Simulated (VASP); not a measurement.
# How the atoms sit in LaNi₂P₂

LaNi₂P₂ (space group I4/mmm, No. 139), a = 3.964 Å and c = 9.489 Å. The picture shows the structure after relaxing cell and atoms with PBEsol in VASP.

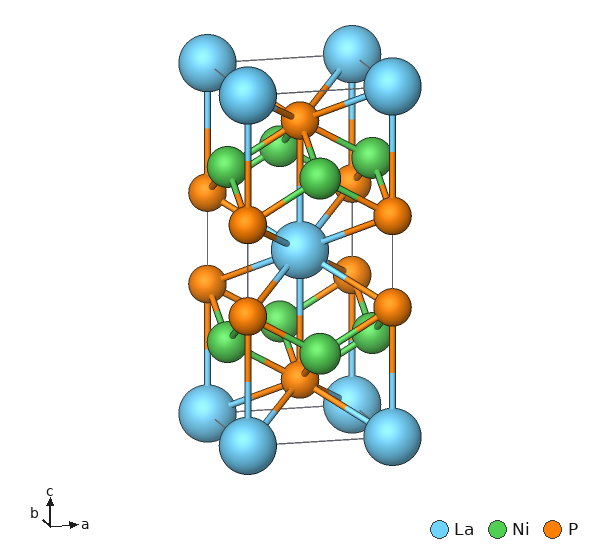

The picture shows more atoms than one cell owns: a corner is shared by eight cells, an edge by four and a face by two. That gives:

| element | place | drawn | share of each | atoms |
| --- | --- | --- | --- | --- |
| La | at a corner | 8 | 1/8 | 1 |
| La | inside | 1 | 1 | 1 |
| Ni | on a face | 8 | 1/2 | 4 |
| P | on an edge | 8 | 1/4 | 2 |
| P | inside | 2 | 1 | 2 |

So the cell holds 2 La, 4 Ni and 4 P, which is two formula units of LaNi₂P₂.

Its volume is 149.12 Å³ and the atoms in it weigh 636.48 u, so the density is 636.48 × 1.6605 / 149.12 = 7.09 g/cm³.

Cost of the run (VASP, cell relaxation, PBEsol, spin-polarised, LaNi2P2, 5 atoms, k-mesh 8×8×8, cutoff 600 eV): 5 min of wall time on 8 MPI ranks of Intel Xeon Platinum 8488C (Sapphire Rapids), shared host.
